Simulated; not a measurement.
# Single-point calculation of C₃H₈S₂

C₃H₈S₂, computed with RKS PBE0-D4/def2-TZVPP.

The geometry comes from this level: PBE0-D4/def2-TZVP.

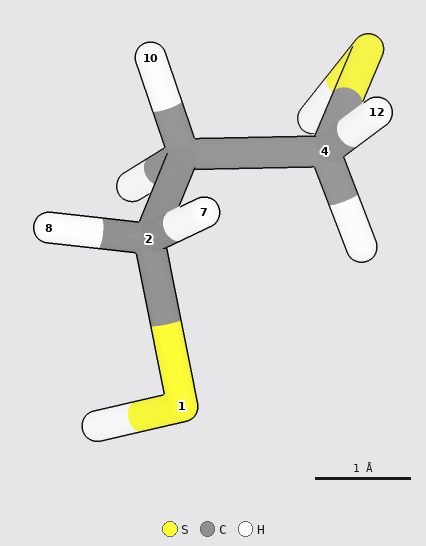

**Figure 1.** The structure (stick view, seen at a tilt; atoms are numbered from 1 in the order of the input). Bond lengths as drawn: C–C 1.52 Å, C–H 1.09 to 1.10 Å, C–S 1.81 Å and H–S 1.34 Å.

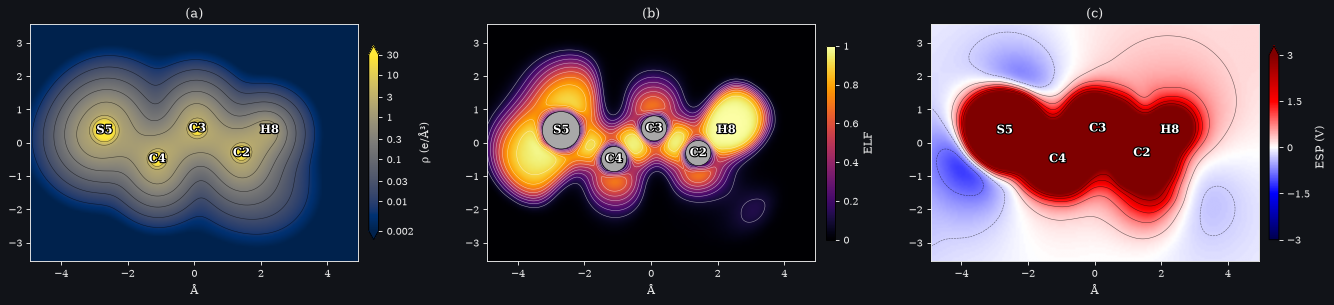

**Figure 2.** (a) electron density; (b) electron localisation function; (c) molecular electrostatic potential on the plane of atoms C3, C4 and S5. Grey discs, where drawn, cover atomic cores. Atoms in the plane: C, S and H. C–C (1.52 Å): ρ at the midpoint is about 1.7 e/Å³; the ELF peaks at about 0.95 between the atoms (a shared electron pair). C–S (1.81 Å): ρ at the midpoint is about 1.2 e/Å³; the ELF peaks at about 0.90 between the atoms, which marks localised, shared-pair bonding.

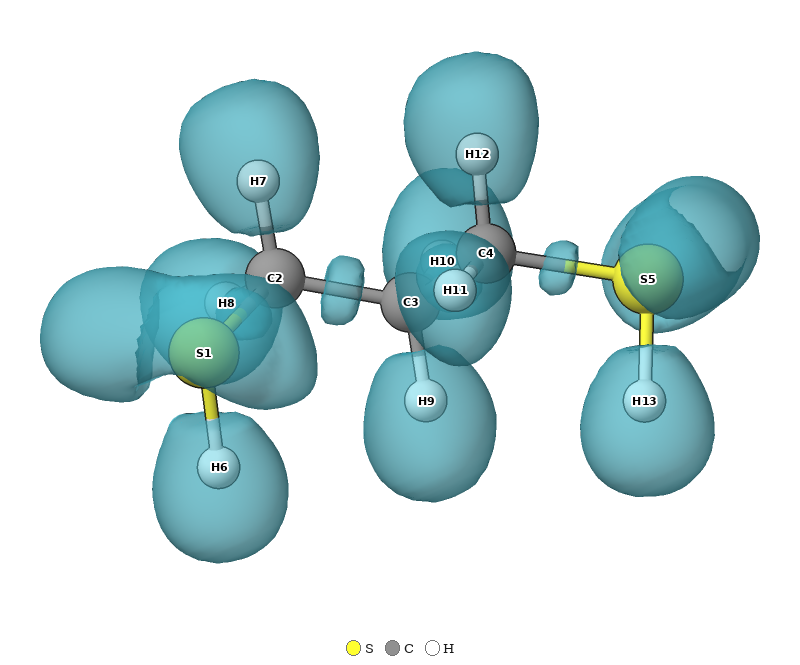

**Figure 3.** Isosurface of the ELF at 0.85 (cyan), seen at a tilt. Core shells and regions of very low density are left out.

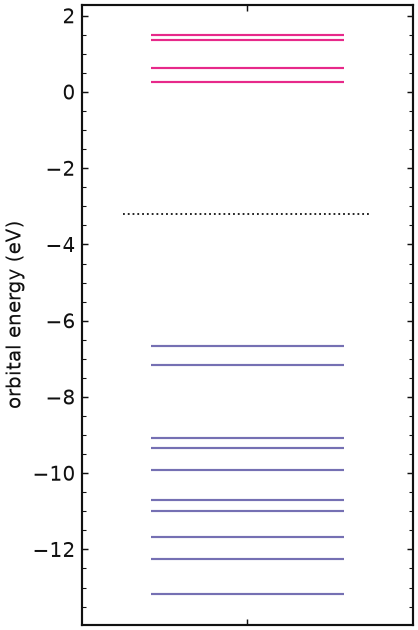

**Figure 4.** Orbital energies near the frontier; the dotted line parts filled from empty levels, and levels within 0.02 eV of each other stand side by side. Highest filled −6.66 eV, lowest empty 0.26 eV, 6.92 eV apart.

The input that produced these results follows, with the program's output.

The input
```yaml
crystal:
  periodic: [false, false, false]
  atoms:
    - {symbol: S, position_ang: [-2.240265, -0.357738, 0.793024]}
    - {symbol: C, position_ang: [-0.504818, -0.788905, 1.101507]}
    - {symbol: C, position_ang: [0.510517, 0.062455, 0.356201]}
    - {symbol: C, position_ang: [0.430698, -0.090689, -1.150212]}
    - {symbol: S, position_ang: [1.650575, 0.894537, -2.053999]}
    - {symbol: H, position_ang: [-2.202044, 0.856345, 1.365610]}
    - {symbol: H, position_ang: [-0.427599, -1.836203, 0.795625]}
    - {symbol: H, position_ang: [-0.320630, -0.759024, 2.176394]}
    - {symbol: H, position_ang: [0.371546, 1.114566, 0.626267]}
    - {symbol: H, position_ang: [1.516107, -0.211283, 0.692548]}
    - {symbol: H, position_ang: [-0.570585, 0.140955, -1.514786]}
    - {symbol: H, position_ang: [0.646141, -1.123495, -1.439064]}
    - {symbol: H, position_ang: [1.140338, 2.098491, -1.749126]}
basis:
  gaussian: {orbitals: def2-TZVPP}
hamiltonian: {xc: pbe0, dispersion: d4}
output: {orbitals: {seedname: orbitals}}
```

Launch command:
```bash
dft run in.yaml --threads 4 --pin off --events-out ev --progress --plain --max-ram 10444MiB
```

What the program printed
```
Functional definition: PBE0
  name "PBE0"
  cite "Adamo & Barone, J. Chem. Phys. 110, 6158 (1999) doi:10.1063/1.478522"
  cite "Perdew, Burke & Ernzerhof, Phys. Rev. Lett. 77, 3865 (1996) doi:10.1103/PhysRevLett.77.3865"
  parent pbe
  parameter a = 0.25
  parameter kappa = 0.804
  parameter beta = 0.06672455060314922
  exchange = (1 - a)*pbe_x(kappa = kappa, mu = beta*pi^2/3) + a*exact_x
  correlation = pbe_c(beta = beta)
1642 factors; their error is unknown
mean field evaluation 1: about -24894.4793 eV, gradient 5.9e1 eV
mean field evaluation 2: about -24886.1201 eV, gradient 8.1e1 eV
mean field evaluation 4: about -24902.8095 eV, gradient 2.5e0 eV
mean field evaluation 8: about -24902.8243 eV, gradient 3.0e-2 eV
mean field evaluation 16: about -24902.8273 eV, gradient 6.7e-5 eV
mean field -24902.82729336 eV, -915.1620232883 hartree, gradient 6.7e-5 eV, S^2 0.000000; 0 other end points of the search recorded, 0 dependent functions left out
reference -24902.82732495 eV, -915.1620244491 hartree; 29, 29 occupied and 260, 260 virtual orbitals, 1642 factors
Total energy: -24903.08158126 eV, -915.1713681964 hartree
```

Results in brief

```csv
quantity,value
outcome,converged
total energy,−24903.0816 eV
mean-field energy,−24902.8273 eV
dispersion energy,−0.2543 eV
SCF solution under orbital rotations,stable
HOMO,−6.66 eV
LUMO,0.26 eV
hardware,"4 threads of Intel Xeon, 54 GiB of memory available, shared host"
wall time,2.4 s (CPU time 8.5 s)
peak memory,0.87 GiB
```
